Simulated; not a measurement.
# Phonons of W with LDA, PBEsol and PBE

Tungsten (W), cubic, space group Im3̄m (No. 229). Each set was computed at the lattice constants that its functional gives at zero pressure. All runs share their settings: phonons by linear response on a 4 × 4 × 4 mesh of wavevectors (a plane-wave cutoff of 420 eV and 24 × 24 × 24 k-points).

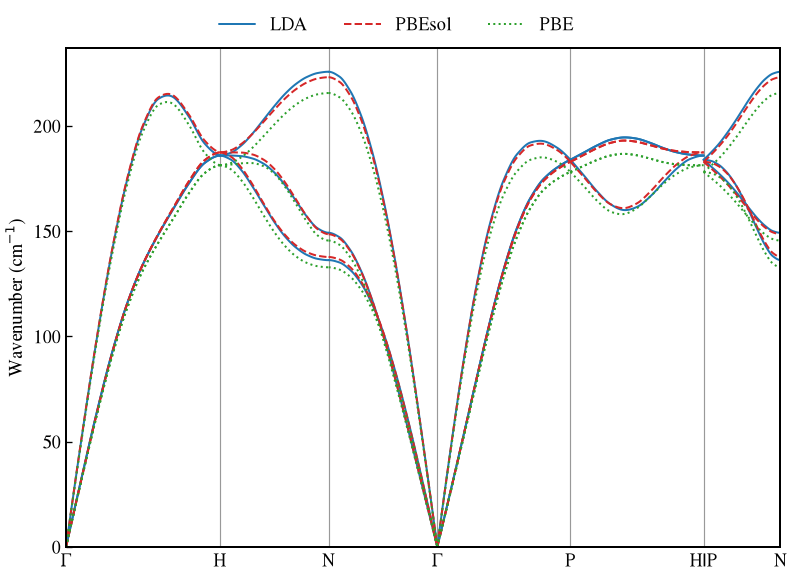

```
functional  lattice constants  highest frequency on the path
       LDA        a = 3.135 Å                       226 cm⁻¹
    PBEsol        a = 3.154 Å                       223 cm⁻¹
       PBE        a = 3.184 Å                       216 cm⁻¹
```

LDA has the smallest cell and the highest top frequency, PBE the largest cell and the lowest: 4.7 % more volume goes with a top frequency 4.5 % lower. At H the lowest branch lies at 186 cm⁻¹ (LDA), 187 cm⁻¹ (PBEsol) and 181 cm⁻¹ (PBE).

What the underlying runs cost (DFPT phonons, W, 1 atom, k-mesh 24×24×24, cutoff 420 eV, q-mesh 4×4×4), on shared hosts:

| level | hardware | wall time |
| --- | --- | --- |
| LDA | 4 threads of Arm Neoverse V2 | 3.8 min |
| PBEsol | 4 threads of AMD EPYC 9R14 (Zen 4) | 2.9 min |
| PBE | 4 threads of Arm Neoverse V2 | 3.7 min |
